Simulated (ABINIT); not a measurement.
# Li2O (Fm-3m): a self-consistent loop beyond G0W0, cycle by cycle, part 2 of 2

Wanted: G0W0 and self-consistent gaps of Li2O (Fm-3m), with the cost of the cycles.

ABINIT 10.8.3; LDA and many-body steps on it, plane waves. Known limits of the many-body steps: not at the basis limit; coarse k mesh.

So far. Step 4 (G0W0): The gap on the mesh goes from 4.84 eV to 7.26 eV, a correction of +2.42 eV. Step 5 (evGW0, cycle 1): Against G0W0 in ABINIT (4×4×4 mesh, 35 bands, screening to 130.6 eV, Godby-Needs plasmon pole), the gap moves by +0.506 eV. This first cycle still uses the starting levels; it takes the full correction, at all points of the mesh, and its linearised value is 7.263 eV.

## (6) evGW0, cycle 2

Level of this step: evGW0 on LDA, plane waves, norm-conserving pseudopotentials (ABINIT).

The corrected levels of the last cycle go back in.

File run.abi:

```
acell 3*1.0 Angstrom
rprim 
  0.000000000000 2.305000000000 2.305000000000
  2.305000000000 0.000000000000 2.305000000000
  2.305000000000 2.305000000000 0.000000000000
ntypat 2
znucl 3 8
natom 3
typat 1 1 2
xred 
  0.250000000000 0.250000000000 0.250000000000
  0.750000000000 0.750000000000 0.750000000000
  0.000000000000 0.000000000000 0.000000000000
pp_dirpath "pseudos"
pseudos "Li.upf, O.upf"
ecut 36
ngkpt 4 4 4
nshiftk 1
shiftk 0 0 0
kptopt 1
chksymbreak 0
istwfk *1
occopt 1
irdwfk 1
optdriver 4
nband 35
gwcalctyp 10
ecutsigx 36
symsigma 1
nkptgw 8
kptgw 
  0.0000000000 0.0000000000 0.0000000000
  0.2500000000 0.0000000000 0.0000000000
  0.5000000000 0.0000000000 0.0000000000
  0.2500000000 0.2500000000 0.0000000000
  0.5000000000 0.2500000000 0.0000000000
  -0.2500000000 0.2500000000 0.0000000000
  0.5000000000 0.5000000000 0.0000000000
  -0.2500000000 0.5000000000 0.2500000000
bdgw 
  1 10
  1 10
  1 10
  1 10
  1 10
  1 10
  1 10
  1 10
ecuteps 4.8
irdscr 1
ppmodel 1
irdqps 1
indata_prefix "in"
outdata_prefix "out"
tmpdata_prefix "tmp"
```

On the command line:

```console
OMP_NUM_THREADS=1 mpirun -n 4 abinit run.abi > log
```

Numbers of over 12 decimals in the logs are rounded to 6 here.

The program printed:

```text
.Version 10.8.3 of ABINIT. v10.8.2 released Aug 2026.

 Symmetries : space group Fm -3 m (#225); Bravais cF (face-center cubic)
[... echo of the input left out ...]
== DATASET  1 ==================================================================
-   mpi_nproc: 4, omp_nthreads: 1 (-1 if OMP is not activated)

--- !DatasetInfo
iteration_state: {dtset: 1, }
dimensions: {natom: 3, nkpt: 8, mband: 35, nsppol: 1, nspinor: 1, nspden: 1, mpw: 1724, }
cutoff_energies: {ecut:  36.0, pawecutdg:  -1.0, }
[...]
.  kptgw no:  3; Maximum DeltaE = (   0.621  -0.243) for band index:  3
[...]
.  kptgw no:  7; Maximum DeltaE = (   0.492  -0.315) for band index:  3
.  kptgw no:  8; Maximum DeltaE = (   0.152  -0.126) for band index:  3

== END DATASET(S) ==============================================================
================================================================================

 -outvars: echo values of variables after computation  --------
           etotal      0.0000000000E+00
            nband          35
             nkpt           8
          spgroup         225
 [... the other variables as echoed above ...]

 Calculation completed.
```

It took 8.3 s on 4 MPI ranks of Intel Xeon Platinum 8559C (Emerald Rapids), shared host; peak memory 0.65 GiB.

This step gave:

- quasiparticle gap on the mesh: 7.684 eV
- gap of the density functional on the mesh: 4.840 eV
- k of the valence top: 0, 0, 0
- k of the conduction bottom: 0.5, 0.5, 0
- least direct quasiparticle gap on the computed points: 8.134 eV

Against the cycle before, the gap moves by −0.085 eV.

## (7) evGW0, cycle 3

run.abi is that of step 6.

The program printed:

```text
.Version 10.8.3 of ABINIT. v10.8.2 released Aug 2026.

 Symmetries : space group Fm -3 m (#225); Bravais cF (face-center cubic)
[... echo of the input left out ...]
== DATASET  1 ==================================================================
-   mpi_nproc: 4, omp_nthreads: 1 (-1 if OMP is not activated)

--- !DatasetInfo
iteration_state: {dtset: 1, }
dimensions: {natom: 3, nkpt: 8, mband: 35, nsppol: 1, nspinor: 1, nspden: 1, mpw: 1724, }
cutoff_energies: {ecut:  36.0, pawecutdg:  -1.0, }
[...]
.  kptgw no:  3; Maximum DeltaE = (  -0.738  -0.161) for band index:  3
[...]
.  kptgw no:  7; Maximum DeltaE = (  -0.152  -0.199) for band index:  3
.  kptgw no:  8; Maximum DeltaE = (   0.015  -0.132) for band index:  3

== END DATASET(S) ==============================================================
================================================================================

 -outvars: echo values of variables after computation  --------
           etotal      0.0000000000E+00
            nband          35
             nkpt           8
          spgroup         225
 [... the other variables as echoed above ...]

 Calculation completed.
```

The job ended after 8.2 s (4 MPI ranks; peak memory 0.65 GiB; 32 s of CPU time).

Numbers from this step:

```
quasiparticle gap on the mesh                         : 7.675 eV
gap of the density functional on the mesh             : 4.840 eV
k of the valence top                                  : 0, 0, 0
k of the conduction bottom                            : 0.5, 0.5, 0
least direct quasiparticle gap on the computed points : 8.127 eV
```

Against the cycle before, the gap moves by −0.009 eV.

## (8) Side by side

Times are wall times on 4 MPI ranks of Intel Xeon Platinum 8559C (Emerald Rapids), shared host, good to a factor of about two. A run's time includes the screening step that it read.

```
           run   mesh  bands  screening cutoff (eV)  DFT gap (eV)  gap on the mesh (eV)  direct (eV)  ε∞ used   time
          G0W0  4×4×4     35                  130.6         4.840                 7.263        7.702     2.83  6.2 s
evGW0, cycle 1  4×4×4     35                  130.6         4.840                 7.769        8.223     2.83   12 s
evGW0, cycle 2  4×4×4     35                  130.6         4.840                 7.684        8.134     2.83   12 s
evGW0, cycle 3  4×4×4     35                  130.6         4.840                 7.675        8.127     2.83   12 s
```

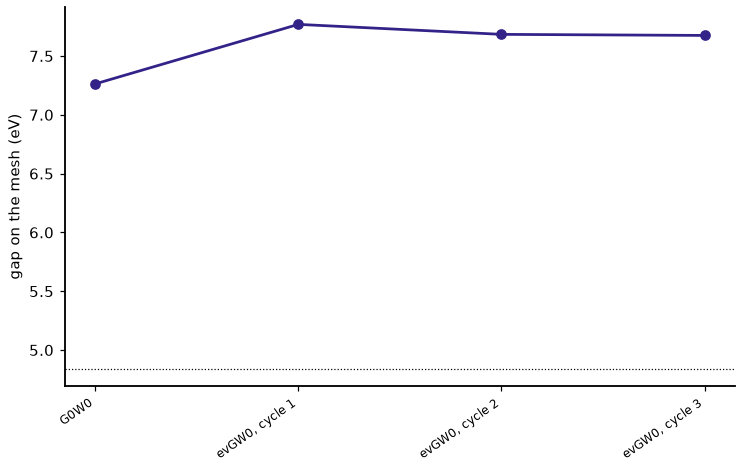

The gap through the cycles; the dotted line is the starting gap.

## (9) Outcome

```yaml
g0w0: 7.263 eV
evgw0_cycle_1: 7.769 eV
evgw0_cycle_2: 7.684 eV
evgw0_cycle_3: 7.675 eV
known_limits: not at the basis limit; coarse k mesh
```

Only the bands that the input lists are updated; the others, empty or deep, keep the functional's energies or take a rigid shift. evGW0 ends at 7.67 eV, +0.41 eV from G0W0, after 3 cycles that took 25 s beside the first screening; the last moved the gap by 0.009 eV. The first cycle of evGW0 takes the full correction, without the factor Z, so it overshoots the one-shot value. Bands and cutoff are finite, so the gap is not at the basis limit. The miss can reach some tenths of an eV and take either sign; the mesh is an error of its own. The 4×4×4 mesh is coarse for this cell, which bears on the long-range parts of exchange and screening.

[Paths, hosts, dates, memory and timing lines, banners, echoed tables and standing remarks are left out of the program output.]

[Logs are printed without paths, hosts, clocks, repeated set-up lines and the standing remarks that a program may print on its own settings, such as how far it seeks lower states.]

[Runs of the session that timed out or met a known fault of the program may be left out.]

[Hosts, paths, dates, database ids (printed as entryN), source tags and the programs' standing remarks are cut or masked in the printed files.]

[G0W0 gaps are taken among the corrected bands and points alone; a level outside them can change the order at an edge.]

[Where the unnamed code stands beside ABINIT at settings called matched, ABINIT's density can come from a denser mesh and the files from another edition; pairs whose starting gaps differed by over 0.03 eV were left out, so agreement reads better than it is.]
